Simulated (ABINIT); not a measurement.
# Band structure of WS₂

Tungstenite (WS₂), trigonal, space group R3m (No. 160), a = 3.158 Å and c = 18.490 Å. The bands below were calculated in ABINIT with the PBEsol functional (a plane-wave cutoff of 844 eV). Dots are the computed points. Zero is the top of the valence band.

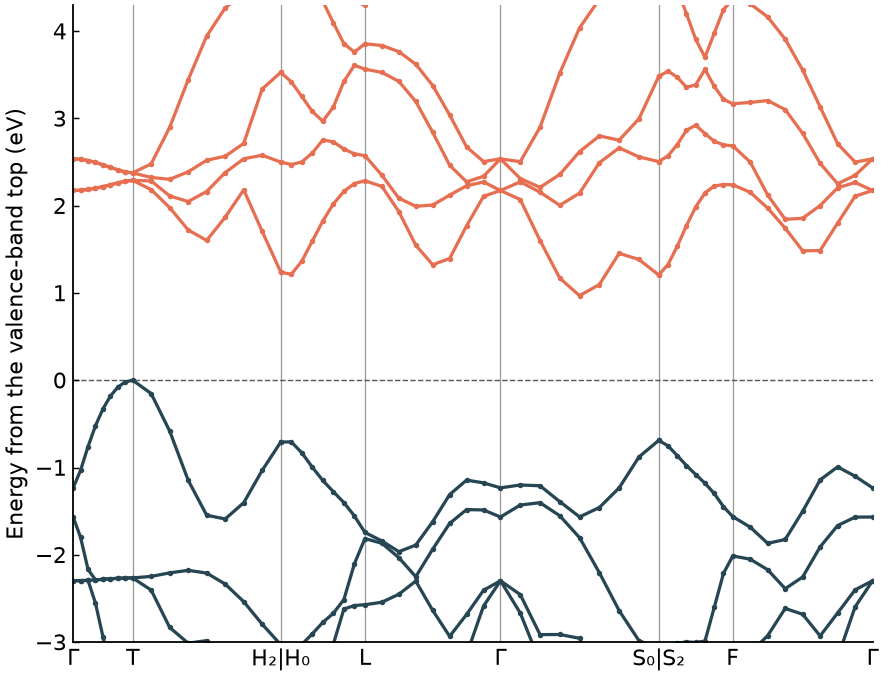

**Where on the path is the highest filled state?** At T.

**Where is the bottom of the conduction band?** Between Γ and S₀ (about 50 % of the way from Γ).

**Is the gap on this path direct, and how large is it?** Indirect, 0.97 eV; the smallest vertical gap is 1.90 eV.

Gaps from PBEsol tend to fall short of measured ones, often by a third or more. The run leaves out spin–orbit coupling, which for W splits and shifts bands noticeably.

Wall times in the study that this comes from, which may hold more runs than are used here (ABINIT, PBEsol, WS2, 3 atoms, cutoff 31 Ha), all on 4 MPI ranks of Arm Neoverse V2, shared host:

| run | k-mesh | wall time |
| --- | --- | --- |
| SCF | 8×8×8 | 61 s |
| bands | – | 22 s |

Each time is that of one step. Some steps read the files of earlier runs, which need not all be listed here.
